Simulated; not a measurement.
SiO2

Input file:

```
crystal:
  lattice:
    - [4.9165578074, 0.0, 0.0]
    - [-2.4582789037, 4.2578639604, 0.0]
    - [0.0, 0.0, 5.4316252501]
  atoms:
    - { symbol: Si, position: [0.46879823, 0.0, 0.6666666667] }
    - { symbol: Si, position: [0.53120177, 0.53120177, 0.0] }
    - { symbol: Si, position: [0.0, 0.46879823, 0.3333333333] }
    - { symbol: O, position: [0.73143979, 0.14453836, 0.4521804] }
    - { symbol: O, position: [0.85546164, 0.58690143, 0.1188470667] }
    - { symbol: O, position: [0.41309857, 0.26856021, 0.7855137333] }
    - { symbol: O, position: [0.26856021, 0.41309857, 0.2144862667] }
    - { symbol: O, position: [0.58690143, 0.85546164, 0.8811529333] }
    - { symbol: O, position: [0.14453836, 0.73143979, 0.5478196] }
hamiltonian:
  xc: pbe
  pseudopotentials: { kind: paw }
kpoints:
  mp_grid: { grid: [6, 6, 5] }
scf:
  occupations: { method: gaussian, width: 0.015 }
output:
  forces: true
  stress: true
  eigenvalues: true
  write_density: true
  write_potential: true
  elf: true
  volumetric_format: npy
```

Launched as:

```sh
dft run input.yaml --threads 4 --pin off --max-ram 11264MiB --backend cpu --events-out ev --progress --plain --runs-dir out
```

Below, planes, directions and counts refer to the conventional cell (a = 4.92 Å, b = 4.92 Å, c = 5.43 Å, α = 90.00°, β = 90.00°, γ = 120.00°).

Space group P3₂21; a structure from a database of computed crystals, not necessarily the ambient phase; computed pressure about 6 GPa in this cell.

These are results of an electronic-structure code, Kohn-Sham DFT of a periodic cell, PBE, built-in PAW, not measurements.

In a PAW calculation such maps are meaningful between the atoms, not at the nuclei.

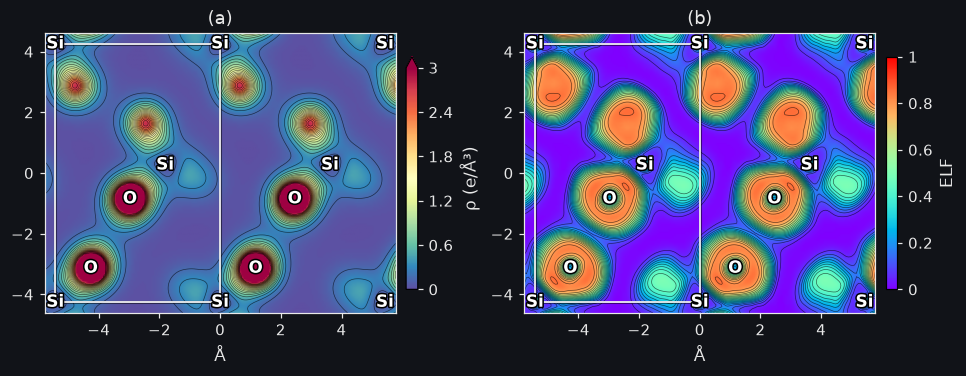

Figure 1. (a) valence charge density (pseudo); (b) ELF on the (110) plane of the conventional cell.

### What do the fields say about this system?

- Atoms in the plane: Si and O.
- Atoms just off the plane (O, 0.5 Å away) can leave unmarked features too.
- Si–O (1.62 Å): the density is about 1.2 e/Å³ at the midpoint; the ELF peaks at about 0.85 between the atoms; a polar covalent bond.
- Between the atoms the lowest density in this plane is 0.008 e/Å³.
- The ELF also peaks beside O, away from the bonds: lone-pair regions.

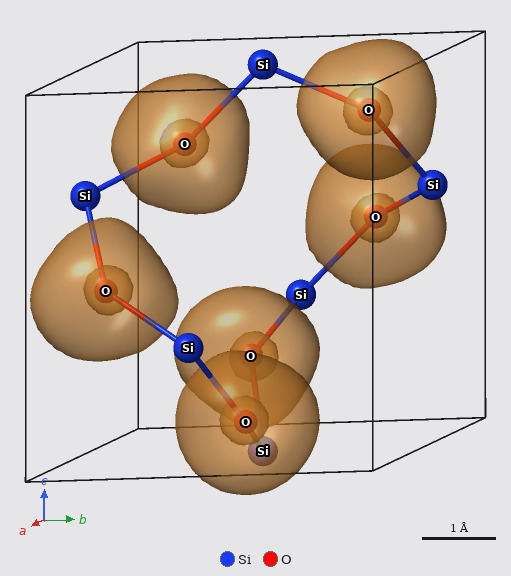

Figure 2. Isosurface of the ELF at 0.65 (orange), seen slightly off an axis. Only the valence region is drawn (cores and ρ < 0.01 e/Å³ removed). Sticks mark near contacts.

### Where are the electrons localised?

The ELF exceeds this value in six regions on O in which the atom's valence shell and bonds are merged, counted in one cell of 9 atoms. Regions shared between cells count once. Profiles from the grid: Si–O (1.61 Å): the ELF peaks at about 0.85 between the atoms; a shared but strongly polarised pair.

### Does the calculation make it a metal, or give it a gap?

It is gapped, with a Kohn–Sham gap of 5.9 eV on the k-point mesh, an upper bound to the gap of this method.

Timing: the PBE single point behind this (9 atoms in its input) took 9.9 s on 4 threads of Intel Xeon at 2.5 GHz (Skylake/Cascade Lake), with a peak memory of 0.44 GiB. The host was shared, and the program was a development build.
